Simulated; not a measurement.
**CH₇NSi₂: one molecule under many settings**

Aim: run CH₇NSi₂ under a spread of inputs, and see what each costs and gives.

The runs use an electronic-structure code, Gaussian basis; the settings change from run to run.

## 1. The geometry

The structure was relaxed beforehand with PBE0-D4 in a triple-zeta def2 set.

SMILES `N[SiH]1C[SiH2]1`, 11 atoms, charge 0, spin multiplicity 1.

Atoms are counted from 1 here; the program's logs count them from 0.

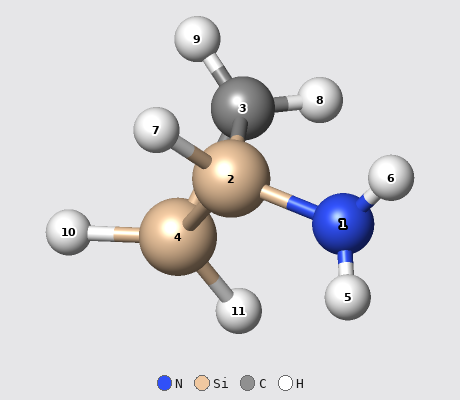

The geometry (nitrogen blue, silicon light orange, carbon grey, hydrogen white); atoms are numbered from 1 in the order of the file.

Coordinates:

```xyz
11
CH7NSi2
N    -1.3665    1.3245   -0.6171
Si    0.2096    0.7714   -0.2406
C     0.3428   -0.4764    1.1672
Si    0.7083   -1.4053   -0.4571
H    -1.6885    1.3249   -1.5700
H    -1.8126    2.0456   -0.0731
H     1.3009    1.7817   -0.2279
H    -0.5847   -0.7564    1.6636
H     1.1598   -0.3654    1.8770
H     2.0981   -1.8898   -0.6391
H    -0.3021   -2.4118   -0.8621
```

## 2. PBE/def2-TZVP

File in.yaml:

```yaml
crystal:
  periodic: [false, false, false]
  atoms:
    - {symbol: N, position_ang: [-1.366514, 1.324519, -0.617099]}
    - {symbol: Si, position_ang: [0.209595, 0.771450, -0.240647]}
    - {symbol: C, position_ang: [0.342793, -0.476429, 1.167189]}
    - {symbol: Si, position_ang: [0.708318, -1.405251, -0.457085]}
    - {symbol: H, position_ang: [-1.688460, 1.324882, -1.569963]}
    - {symbol: H, position_ang: [-1.812567, 2.045560, -0.073053]}
    - {symbol: H, position_ang: [1.300938, 1.781736, -0.227870]}
    - {symbol: H, position_ang: [-0.584666, -0.756389, 1.663551]}
    - {symbol: H, position_ang: [1.159849, -0.365445, 1.877029]}
    - {symbol: H, position_ang: [2.098076, -1.889779, -0.639134]}
    - {symbol: H, position_ang: [-0.302061, -2.411754, -0.862117]}
basis:
  gaussian: {orbitals: def2-TZVP}
hamiltonian: {xc: {name: PBE}}
output: {forces: true}
```

Command:

```
dft run in.yaml --threads 2 --pin off --events-out ev --progress --plain --max-ram 4352MiB
```

The log of the run (excerpt; [...] marks lines left out):

```text
Functional definition: PBE
  name "PBE"
  cite "Perdew, Burke & Ernzerhof, Phys. Rev. Lett. 77, 3865 (1996) doi:10.1103/PhysRevLett.77.3865"
  parent pbe
[...]
1147 factors; their error is unknown
[...]
mean field -18385.93719694 eV, -675.6707295517 hartree, gradient 3.6e-5 eV, S^2 0.000000; 0 other end points of the search recorded, 0 dependent functions left out
[...]
reference -18385.93724315 eV, -675.6707312499 hartree; 24, 24 occupied and 154, 154 virtual orbitals, 1147 factors
Total energy: -18385.93724315 eV, -675.6707312499 hartree
Atom 0 at    -1.366514     1.324519    -0.617099 Å, force    -0.062948    -0.157107     0.057502 eV/Å
Atom 1 at     0.209595     0.771450    -0.240647 Å, force     0.154242     0.084853    -0.048058 eV/Å
Atom 2 at     0.342793    -0.476429     1.167189 Å, force     0.011217    -0.001815     0.040841 eV/Å
Atom 3 at     0.708318    -1.405251    -0.457085 Å, force     0.032751    -0.106037    -0.111908 eV/Å
Atom 4 at    -1.688460     1.324882    -1.569963 Å, force    -0.130528     0.005662    -0.361393 eV/Å
Atom 5 at    -1.812567     2.045560    -0.073053 Å, force    -0.177592     0.276352     0.205901 eV/Å
Atom 6 at     1.300938     1.781736    -0.227870 Å, force     0.150741     0.113717     0.008270 eV/Å
Atom 7 at    -0.584666    -0.756389     1.663551 Å, force    -0.193819    -0.063530     0.115230 eV/Å
Atom 8 at     1.159849    -0.365445     1.877029 Å, force     0.171266     0.022139     0.162618 eV/Å
Atom 9 at     2.098076    -1.889779    -0.639134 Å, force     0.159295    -0.055672    -0.023525 eV/Å
Atom 10 at    -0.302061    -2.411754    -0.862117 Å, force    -0.114625    -0.118562    -0.045478 eV/Å
Dipole moment:    -0.219407     0.235756    -0.004708 e Å
```

Run time: 1.6 s. Hardware: 2 threads of INTEL XEON PLATINUM 8581C at 2.10GHz, shared host.

Largest force 0.388 eV/Å, dipole 1.55 D.

## 3. PBE0-DH/cc-pVTZ

in.yaml, as its differences from that of step 2:

```diff
@@ -15,4 +15,4 @@
 basis:
-  gaussian: {orbitals: def2-TZVP}
-hamiltonian: {xc: {name: PBE}}
+  gaussian: {orbitals: cc-pVTZ}
+hamiltonian: {xc: {name: PBE0-DH}}
 output: {forces: true}
```

The command is unchanged.

The log of the run (excerpt; [...] marks lines left out):

```text
Functional definition: PBE0-DH
  name "PBE0-DH"
  cite "Brémond & Adamo, J. Chem. Phys. 135, 024106 (2011) doi:10.1063/1.3604569"
  cite "Perdew, Burke & Ernzerhof, Phys. Rev. Lett. 77, 3865 (1996) doi:10.1103/PhysRevLett.77.3865"
[...]
1280 factors; integrals over basis functions are off by at most 1.1e-3 eV
[...]
mean field -18384.24181183 eV, -675.6084252982 hartree, gradient 5.1e-6 eV, S^2 0.000000; 0 other end points of the search recorded, 0 dependent functions left out
12 core orbitals not correlated: weight in the atoms' cores, before any rotation towards them, 1.000 or more for the frozen orbitals, at most 0.000 for the correlated occupied ones
reference -18384.24183405 eV, -675.6084261146 hartree; 12, 12 occupied and 202, 202 virtual orbitals, 1280 factors
second order -21.25209654 eV of doubles, -0.00000000 eV of singles
[...]
Atom 1 at     0.209595     0.771450    -0.240647 Å, force     0.036157     0.045807    -0.001935 eV/Å
Atom 2 at     0.342793    -0.476429     1.167189 Å, force    -0.013585    -0.029587     0.176403 eV/Å
Atom 3 at     0.708318    -1.405251    -0.457085 Å, force     0.027117    -0.068561    -0.023406 eV/Å
Atom 4 at    -1.688460     1.324882    -1.569963 Å, force     0.066335     0.015100     0.188700 eV/Å
Atom 5 at    -1.812567     2.045560    -0.073053 Å, force     0.093192    -0.139211    -0.119658 eV/Å
Atom 6 at     1.300938     1.781736    -0.227870 Å, force    -0.041727    -0.031941    -0.007504 eV/Å
Atom 7 at    -0.584666    -0.756389     1.663551 Å, force     0.115851     0.036249    -0.066388 eV/Å
Atom 8 at     1.159849    -0.365445     1.877029 Å, force    -0.103278    -0.015039    -0.096213 eV/Å
Atom 9 at     2.098076    -1.889779    -0.639134 Å, force    -0.052659     0.016296     0.006022 eV/Å
Atom 10 at    -0.302061    -2.411754    -0.862117 Å, force     0.038588     0.036572     0.013986 eV/Å
Dipole moment:    -0.210501     0.236291    -0.021174 e Å
```

Wall time 11 s (2 threads of INTEL XEON PLATINUM 8581C at 2.10GHz, shared host); peak memory 0.72 GiB.

Largest force 0.225 eV/Å, dipole 1.52 D.

## 4. B3LYP/def2-SVPD

Options: multiplicity 3, atoms shaken by 0.15 Å, the search for lower states set to full.

File in.yaml:

```yaml
crystal:
  periodic: [false, false, false]
  atoms:
    - {symbol: N, position_ang: [-1.540549, 1.339544, -0.325060]}
    - {symbol: Si, position_ang: [0.178630, 0.701143, -0.383298]}
    - {symbol: C, position_ang: [0.140707, -0.104265, 1.368908]}
    - {symbol: Si, position_ang: [0.885581, -1.268530, -0.725546]}
    - {symbol: H, position_ang: [-1.680511, 1.179408, -1.325067]}
    - {symbol: H, position_ang: [-2.046945, 2.100193, 0.013051]}
    - {symbol: H, position_ang: [1.136742, 1.866769, -0.110029]}
    - {symbol: H, position_ang: [-0.880950, -0.464974, 1.772378]}
    - {symbol: H, position_ang: [0.993213, -0.357079, 1.819820]}
    - {symbol: H, position_ang: [2.347274, -1.944534, -0.456077]}
    - {symbol: H, position_ang: [-0.216432, -2.480864, -0.924395]}
basis:
  gaussian: {orbitals: def2-SVPD}
magnetization: {spin_polarized: true, initial_magnetization: 2}
hamiltonian: {xc: {name: B3LYP}}
scf: {lower_state_search: full}
output: {forces: true}
```

The command is unchanged.

The log of the run (excerpt; [...] marks lines left out):

```text
Functional definition: B3LYP
  name "B3LYP"
  cite "Stephens, Devlin, Chabalowski & Frisch, J. Phys. Chem. 98, 11623 (1994) doi:10.1021/j100096a001"
  cite "Becke, Phys. Rev. A 38, 3098 (1988) doi:10.1103/PhysRevA.38.3098"
  cite "Lee, Yang & Parr, Phys. Rev. B 37, 785 (1988) doi:10.1103/PhysRevB.37.785"
  cite "Vosko, Wilk & Nusair, Can. J. Phys. 58, 1200 (1980) doi:10.1139/p80-159"
[...]
1266 factors; their error is unknown
[...]
mean field -18384.92943882 eV, -675.6336951237 hartree, gradient 5.6e-6 eV, S^2 2.007757; 14 other end points of the search recorded, 0 dependent functions left out
[...]
reference -18384.92974739 eV, -675.6337064636 hartree; 25, 23 occupied and 119, 121 virtual orbitals, 1266 factors
Total energy: -18384.92974739 eV, -675.6337064636 hartree
Atom 0 at    -1.540549     1.339544    -0.325060 Å, force     2.713758    -3.457904    -3.024719 eV/Å
Atom 1 at     0.178630     0.701143    -0.383298 Å, force    -2.447366     4.480293     4.001590 eV/Å
Atom 2 at     0.140707    -0.104265     1.368908 Å, force    -4.535156     0.783726    -1.066681 eV/Å
Atom 3 at     0.885581    -1.268530    -0.725546 Å, force     1.276126    -5.749118    -3.569168 eV/Å
Atom 4 at    -1.680511     1.179408    -1.325067 Å, force    -1.461422     0.584276     0.083559 eV/Å
Atom 5 at    -2.046945     2.100193     0.013051 Å, force    -0.402501     1.768288     0.826359 eV/Å
Atom 6 at     1.136742     1.866769    -0.110029 Å, force     0.050448    -0.584358    -0.574623 eV/Å
Atom 7 at    -0.880950    -0.464974     1.772378 Å, force     1.746116     0.572389    -0.479855 eV/Å
Atom 8 at     0.993213    -0.357079     1.819820 Å, force     3.504636    -1.130321     2.653516 eV/Å
Atom 9 at     2.347274    -1.944534    -0.456077 Å, force    -1.670254     1.084450     0.608906 eV/Å
Atom 10 at    -0.216432    -2.480864    -0.924395 Å, force     1.225614     1.648280     0.541117 eV/Å
Dipole moment:    -0.134744     0.295529     0.045546 e Å
```

Wall time 25 s (2 threads of INTEL XEON PLATINUM 8581C at 2.10GHz, shared host); peak memory 0.64 GiB.

Largest force 6.886 eV/Å, dipole 1.58 D, ⟨S²⟩ 2.008.

## 5. LC-wPBE/6-31G*

File in.yaml:

```yaml
crystal:
  periodic: [false, false, false]
  atoms:
    - {symbol: N, position_ang: [-1.366514, 1.324519, -0.617099]}
    - {symbol: Si, position_ang: [0.209595, 0.771450, -0.240647]}
    - {symbol: C, position_ang: [0.342793, -0.476429, 1.167189]}
    - {symbol: Si, position_ang: [0.708318, -1.405251, -0.457085]}
    - {symbol: H, position_ang: [-1.688460, 1.324882, -1.569963]}
    - {symbol: H, position_ang: [-1.812567, 2.045560, -0.073053]}
    - {symbol: H, position_ang: [1.300938, 1.781736, -0.227870]}
    - {symbol: H, position_ang: [-0.584666, -0.756389, 1.663551]}
    - {symbol: H, position_ang: [1.159849, -0.365445, 1.877029]}
    - {symbol: H, position_ang: [2.098076, -1.889779, -0.639134]}
    - {symbol: H, position_ang: [-0.302061, -2.411754, -0.862117]}
basis:
  gaussian: {orbitals: "6-31G*"}
hamiltonian: {xc: {name: LC-wPBE}}
```

Same command.

The log of the run (excerpt; [...] marks lines left out):

```text
Functional definition: LC-wPBE
  name "LC-wPBE"
  cite "Vydrov & Scuseria, J. Chem. Phys. 125, 234109 (2006) doi:10.1063/1.2409292"
  cite "Heyd & Scuseria, J. Chem. Phys. 120, 7274 (2004) doi:10.1063/1.1668634"
  cite "Ernzerhof & Perdew, J. Chem. Phys. 109, 3313 (1998) doi:10.1063/1.476928"
  cite "Perdew, Burke & Ernzerhof, Phys. Rev. Lett. 77, 3865 (1996) doi:10.1103/PhysRevLett.77.3865"
  parent pbe
[...]
1067 factors; their error is unknown
354 factors; integrals over basis functions are off by at most 1.2e-5 eV
[...]
mean field -18388.18399130 eV, -675.7532977214 hartree, gradient 3.6e-5 eV, S^2 0.000000; 0 other end points of the search recorded, 0 dependent functions left out
reference -18388.18399130 eV, -675.7532977217 hartree; 24, 24 occupied and 58, 58 virtual orbitals, 1067 factors
Total energy: -18388.18399130 eV, -675.7532977217 hartree
```

Run time: 0.9 s. Hardware: 2 threads of INTEL XEON PLATINUM 8581C at 2.10GHz, shared host.

## 6. revPBE/def2-TZVP

Set apart from the defaults: unrestricted orbitals, density fitting with cc-pVTZ-jkfit, finite nuclei.

in.yaml, as its differences from that of step 5:

```diff
@@ -15,3 +15,4 @@
 basis:
-  gaussian: {orbitals: "6-31G*"}
-hamiltonian: {xc: {name: LC-wPBE}}
+  gaussian: {orbitals: def2-TZVP, fitting: {mean_field: cc-pVTZ-jkfit}, nuclear_model: gaussian}
+magnetization: {spin_polarized: true, initial_magnetization: 0}
+hamiltonian: {xc: {name: revPBE}}
```

Launched as before.

The log of the run:

```text
Functional definition: revPBE
  name "revPBE"
  cite "Zhang & Yang, Phys. Rev. Lett. 80, 890 (1998) doi:10.1103/PhysRevLett.80.890"
  cite "Perdew, Burke & Ernzerhof, Phys. Rev. Lett. 77, 3865 (1996) doi:10.1103/PhysRevLett.77.3865"
  parameter kappa = 1.245
  parameter beta = 0.06672455060314922
  exchange = pbe_x(kappa = kappa, mu = beta*pi^2/3)
  correlation = pbe_c(beta = beta)
610 factors; integrals over basis functions are off by at most 4.9e-1 eV
mean field evaluation 1: about -18375.5615 eV, gradient 6.5e1 eV
mean field evaluation 2: about -18317.3869 eV, gradient 1.1e2 eV
mean field evaluation 4: about -18392.9510 eV, gradient 9.3e0 eV
mean field evaluation 8: about -18393.4556 eV, gradient 2.8e-1 eV
mean field evaluation 16: about -18393.4560 eV, gradient 1.7e-5 eV
mean field -18393.45603702 eV, -675.9470418283 hartree, gradient 1.7e-5 eV, S^2 0.000000; 0 other end points of the search recorded, 0 dependent functions left out
reference -18393.45609480 eV, -675.9470439515 hartree; 24, 24 occupied and 154, 154 virtual orbitals, 610 factors
Total energy: -18393.45609480 eV, -675.9470439515 hartree
```

Run time: 2.1 s. Hardware: 2 threads of INTEL XEON PLATINUM 8581C at 2.10GHz, shared host.

⟨S²⟩ 0.000.

(Continued in part 2 of 2.)

Hardware used for the timed runs behind this: 2 threads of Intel Xeon Platinum 8581C. The machines were shared, and the program was a development build.
